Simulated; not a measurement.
**Single-point calculation, with input and output: TaOs₃**

TaOs₃ (Pm-3m, 4 atoms in the cell), computed with DFT PBEsol, scalar-relativistic, plane waves, PAW, no spin polarisation.

The structure derives from a Materials Project entry. Figures and captions count atoms from 1; the log counts them from 0 in places.

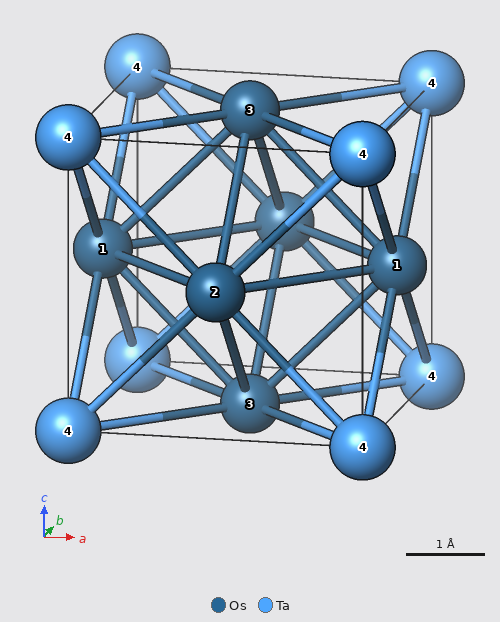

**Figure 1.** The input geometry (ball-and-stick view of the cell of the calculation, seen slightly off an axis; atoms are numbered from 1 in the order of the input). An atom can appear more than once, as a periodic image. Near neighbours in the periodic cell (some may lie outside the picture): Os has 8 Os at 2.77 Å and 4 Ta at 2.77 Å; Ta has 12 Os at 2.77 Å.

**Input file**
```yaml
crystal:
  lattice:
    - [3.9149720349, 0.0, 0.0]
    - [0.0, 3.9149720349, 0.0]
    - [0.0, 0.0, 3.9149720349]
  atoms:
    - { symbol: Os, position: [0.0, 0.5, 0.5] }
    - { symbol: Os, position: [0.5, 0.0, 0.5] }
    - { symbol: Os, position: [0.5, 0.5, 0.0] }
    - { symbol: Ta, position: [0.0, 0.0, 0.0] }
basis:
  ecutwfc: 420
  ecutrho_ratio: 4
kpoints:
  mp_grid: { grid: [10, 10, 10] }
hamiltonian:
  xc: pbesol
scf:
  occupations: { method: gaussian, width: 0.05 }
output:
  forces: true
  stress: true
  eigenvalues: true
```

Run as:
```bash
dft run input.yaml --threads 4 --pin off --max-ram 9216MiB --backend cpu --events-out ev --progress --plain --runs-dir out
```

**Output**
```
Engine: dft, x86_64-unknown-linux-gnu
Pseudopotentials: kind: paw
Pseudopotential: Os, paw, valence charge 16, recommended cutoff 420 eV (normal), Os.paw
Pseudopotential: Ta, paw, valence charge 13, recommended cutoff 420 eV (normal), Ta.paw
Functional definition: PBEsol
  exchange = pbesol_x
  correlation = pbesol_c
Crystal: 4 atoms, lattice volume = 60.005 Å³
Basis set: ecut = 420 eV, 1189 PW (Γ), exchange–correlation on 54×54×54 points (8 copies of the dense FFT grid, shifted against one another)
Bands: 37, of which v1, the nominal top of the filled ones, is band 31 counted from 1 (30 counted from 0)
Symmetry: 48 space group operations
Space group: Pm-3m (ITA 221), of the structure as read, at distance tolerance 3.9e-5 Å
k-points: 56 of 1000
Non-local potential: Os, projectors of the file, l = 0: 3, l = 1: 2, l = 2: 2, l = 3: 1
Non-local potential: Ta, projectors of the file, l = 0: 3, l = 1: 2, l = 2: 2, l = 3: 1
PAW form: soft (Blöchl's): semilocal exchange-correlation on the pseudo side does not see the compensation charge
PAW frozen core: Os, regenerated for the run's functional, and the local potential with it (the file was generated under x = pbe(κ = 0.804, μ = 0.2195149727645171), c = pbe(β = 0.06672455060314922))
PAW frozen core: Ta, regenerated for the run's functional, and the local potential with it (the file was generated under x = pbe(κ = 0.804, μ = 0.2195149727645171), c = pbe(β = 0.06672455060314922))
PAW one-centre angular grid: Os, 590 points (default); XC on 64 Gauss nodes
PAW one-centre angular grid: Ta, 590 points (default); XC on 64 Gauss nodes
Initial density: superposition of atomic densities (neutral atoms: chi_scale 0, normalization atom), corrected by the library's trained network
Initial wavefunctions: pseudopotential atomic-orbital guess
Functional: x = pbesol(κ = 0.804, μ = 0.12345679012345678), c = pbesol(β = 0.046)
SCF iter   1: F=—  HF=-43560.139116 eV  |F-HF|=—  |Δ(HF+E_count)|=         —  Δρ=8.55e-3  dr2=4.28e-2  ethr=1.77e-3  ⟨swp⟩=5.4  Hψ=6921  notcnv=0
preconditioner: auto → Kerker (q_TF=auto, 2.736 Å⁻¹)  [metal: Δε(μ)=0.049 eV  Ē_g=5.641 eV  σ=0.050 eV  W_gap=0.50  n_scr=18 (ndim 8)  ℏωp=25.8 eV  f_vac=0.000  D(μ)=3.22/eV (n_scr^D=26)]
SCF iter   2: F=—  HF=-43560.135737 eV  |F-HF|=—  |Δ(HF+E_count)|=   3.38e-3  Δρ=4.47e-3  dr2=1.41e-2  ethr=7.02e-5  ⟨swp⟩=1.4  Hψ=2561  notcnv=0  defer=20
SCF iter   3: F=—  HF=-43560.133423 eV  |F-HF|=—  |Δ(HF+E_count)|=   2.31e-3  Δρ=5.56e-4  dr2=2.12e-4  ethr=2.31e-5  ⟨swp⟩=2.0  Hψ=2554  notcnv=0  defer=20
SCF iter   4: F=—  HF=-43560.133357 eV  |F-HF|=—  |Δ(HF+E_count)|=   6.54e-5  Δρ=9.84e-5  dr2=6.45e-6  ethr=3.48e-7  ⟨swp⟩=2.0  Hψ=2774  notcnv=0  defer=20
SCF iter   5: F=—  HF=-43560.133414 eV  |F-HF|=—  |Δ(HF+E_count)|=   5.68e-5  Δρ=3.24e-5  dr2=4.72e-7  ethr=1.06e-8  ⟨swp⟩=2.1  Hψ=2734  notcnv=0  defer=20
SCF iter   6: F=-43560.133414 eV  HF=-43560.133414 eV  |F-HF|=7.84e-9  |Δ(HF+E_count)|=   7.43e-8  Δρ=5.79e-6  dr2=1.76e-8  ethr=1.64e-10  ⟨swp⟩=7.8  Hψ=7582  notcnv=0
SCF 1 converged in 6 iterations: F = -43560.133414 eV  dr2 = 1.76e-8
  greatest PAW one-centre occupation: 1.000 electrons in one spin orbital (limit 2), on the Ta atom at site 3 (counted from 0), in its partial waves of l = 0
SCF converged after 6 iterations
Free energy (F): -43560.133414 eV
Harris-Foulkes:  -43560.133414 eV  (|F-HF|=7.84e-9)
Internal energy: -43560.128346 eV  (E = F + TS)
E sigma→0 (E₀):  -43560.130880 eV
Entropy (-TS):   -0.005068 eV (-1.267 meV/atom)
Fermi energy:    23.257891 eV
--- Per-component energies (eV) ---
  E_band       = -341.923015
  E_kinetic    = 2051.829096
  E_local      = -3066.553322  (includes V_loc(G=0)·N_el)
  E_nonlocal   = 21.218437
  E_hartree    = 1229.020852
  E_xc         = -1012.608955
  E_vxc        = -1054.970586  (∫ρ·V_xc dr)
  E_paw        = -34912.335954  (= ΣΔE_a)
  E_vpaw       = -751.491411  (= ΣTr[D̂ρ^β])
  E_aug_tail   = -0.000080  (compensation charges beyond the density's cutoff)
  E_ewald      = -7871.655866
  E_core_change = 0.957445  (= ΣΔE_core)
  E_smearing   = -0.005068  (= −TS)
  E_closure    = -0.000000  (closes the sum)
  Σ components = -43560.133414   (vs F -43560.133414, Δ=0.00e0)
--- Forces (eV/Å), atoms counted from 1 ---
  atom   1  Os     0.00000000     0.00000000     0.00000000
  atom   2  Os    -0.00000000    -0.00000000    -0.00000000
  atom   3  Os    -0.00000000     0.00000000    -0.00000000
  atom   4  Ta    -0.00000000     0.00000000     0.00000000
  max |Σ_I F_I| component: 5.47e-29 eV/Å
--- Stress (GPa, compression-positive) ---
       -6.058197       0.000000       0.000000
       -0.000000      -6.058197       0.000000
        0.000000       0.000000      -6.058197
  P = ⅓ Tr σ = -6.0582 GPa (-60.582 kbar)
--- Band table (eV; the first three rows and the last of 56) ---
  k-point 0: bands = ["-62.5703", "-62.4962", "-62.4962", "-44.1740", "-22.2752", "-22.2752", "-22.2752", "-21.8603", "-21.8603", "-21.8603", "-21.6931", "-21.6931", "-21.6931", "-10.7075", "-10.7075", "-10.7075", "13.5099", "16.7464", "16.8283", "16.8283", "17.5801", "17.5801", "17.5801", "21.4009", "21.4009", "21.4009", "24.1285", "24.1285", "25.8648", "26.1786", "26.1786", "26.1786", "26.5117", "26.5117", "26.5117", "27.8954", "27.8954"]
  k-point 1: bands = ["-62.5687", "-62.4978", "-62.4962", "-44.1741", "-22.2671", "-22.2671", "-22.2617", "-21.8629", "-21.8629", "-21.8613", "-21.7079", "-21.6988", "-21.6988", "-10.7145", "-10.7093", "-10.7093", "13.6636", "16.8381", "16.9225", "16.9551", "17.6463", "17.6878", "17.6878", "21.2727", "21.4823", "21.4823", "23.9675", "24.1585", "25.0647", "25.0647", "25.5674", "25.6745", "26.5124", "27.1155", "27.1155", "27.7252", "27.7554"]
  k-point 2: bands = ["-62.5641", "-62.5024", "-62.4962", "-44.1741", "-22.2444", "-22.2444", "-22.2225", "-21.8715", "-21.8715", "-21.8640", "-21.7507", "-21.7133", "-21.7133", "-10.7331", "-10.7142", "-10.7142", "14.1117", "17.0298", "17.2365", "17.3203", "17.8411", "18.0078", "18.0078", "20.9205", "21.7126", "21.7126", "23.5113", "23.7548", "23.7548", "24.2254", "24.2724", "25.1134", "26.5141", "26.7676", "26.7676", "27.1105", "27.4221"]
  k-point 55: bands = ["-62.5206", "-62.5206", "-62.5206", "-44.1729", "-22.5038", "-22.1819", "-22.1819", "-22.1819", "-21.7620", "-21.7620", "-21.6608", "-21.6608", "-21.6608", "-10.7226", "-10.7226", "-10.7226", "16.6104", "16.6104", "16.6104", "16.9742", "20.7181", "20.7181", "20.7181", "21.2336", "21.2336", "21.2336", "21.8469", "21.8469", "23.2451", "23.8779", "23.8779", "23.8779", "25.8912", "25.8912", "25.8912", "27.6076", "27.6076"]
```

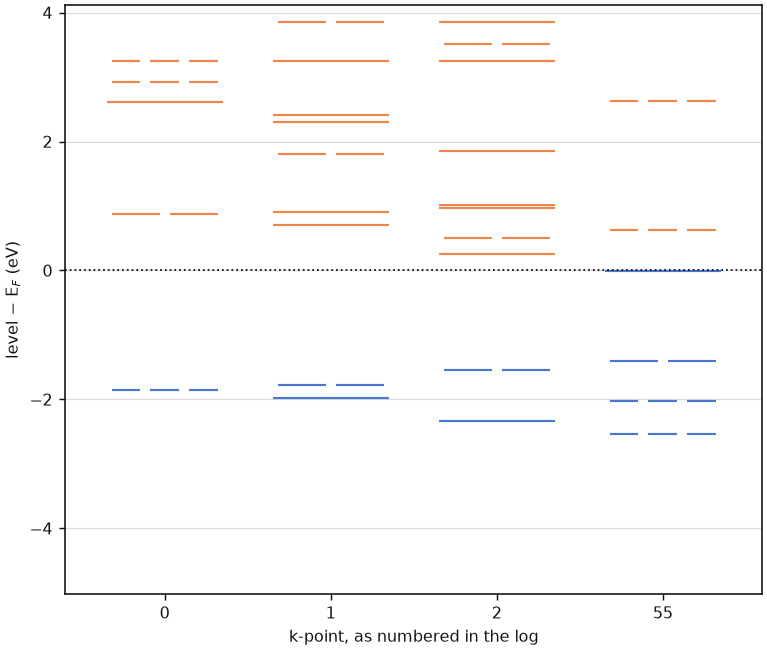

**Figure 2.** Kohn–Sham levels near the Fermi level (dotted) at the few k-points that the log prints; levels within 0.02 eV of each other stand side by side. The system is metallic on the full mesh.

**Results in brief**

- outcome: converged
- space group (tolerance 0.01 Å): Pm-3m (221)
- electrons treated: 61
- free energy: −43560.1334 eV
- Fermi energy: 23.258 eV
- gap on the k-point mesh: none (metallic)
- pressure: −6.06 GPa
- largest force (length of the vector): under 0.001 eV/Å
- hardware: 4 threads of AMD EPYC (Zen 3), 64 GiB of memory available, shared host
- wall time: 1.3 s (CPU time 4.1 s)
- peak memory: 0.48 GiB

**Remarks**

Spin–orbit coupling is left out, which matters for Os and Ta. The cell is under a tension of 6.1 GPa at this level, so it is not at its equilibrium volume.
